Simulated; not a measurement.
# A sum rule for SiC

Moissanite 3C (SiC), space group F4̄3m (No. 216); a = 4.357 Å. The program computed the response with PBEsol, from independent transitions between the bands, on a mesh of 14 × 14 × 14 k-points with the bands interpolated in between, with Gaussian lines of 0.17 eV full width.

By the Kramers–Kronig relation, ε₂ at all energies fixes ε₁ at zero, which with the ions held still is ε∞.

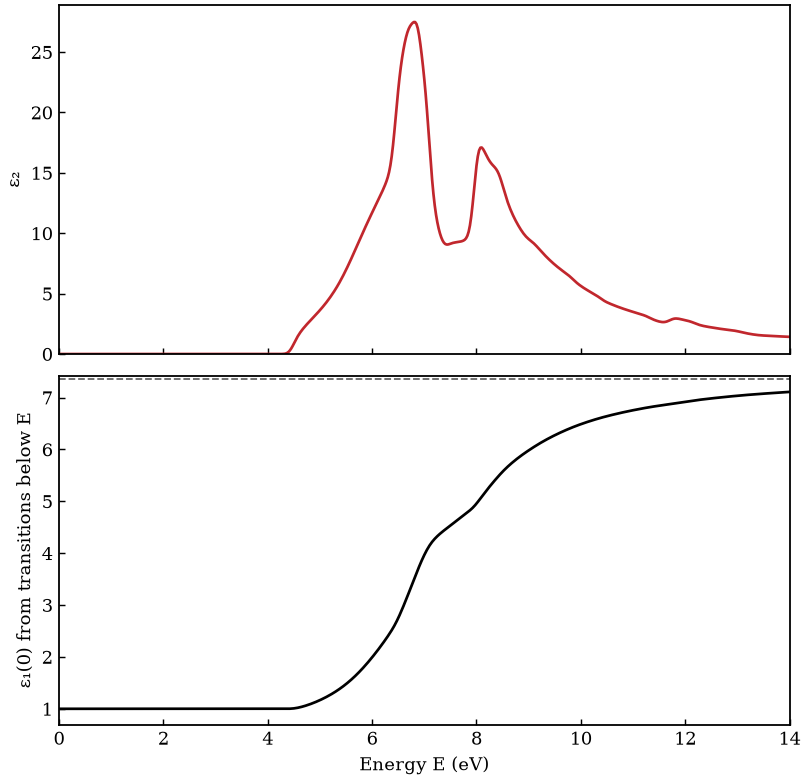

The lower curve adds up the transitions by ε₁(0) = 1 + (2/π) ∫ ε₂(E)/E dE, from zero to the energy on the axis. The dashed line marks where the run's own curve of ε₁ starts, 7.35. Half of what exceeds 1 is reached at 7.1 eV; transitions above 10 eV add 0.87. The integral ends at 7.11, so a small part comes from transitions beyond the plot. Weighted with E instead of 1/E, the same integral counts electrons: up to 14 eV it comes to 5.6 electrons for each SiC.

Without local fields ε∞ as a rule comes out larger than with them. Excitons are missing, so measured absorption is stronger near its onset. Since PBEsol tends to underestimate gaps, a measured ε∞ is probably lower.

Measured cost: 3.3 s on 4 threads of Arm Neoverse V1, shared host (SCF, optical response and bands, PBEsol, SiC, 2 atoms, k-mesh 9×9×9, cutoff 420 eV, dense mesh 14×14×14).
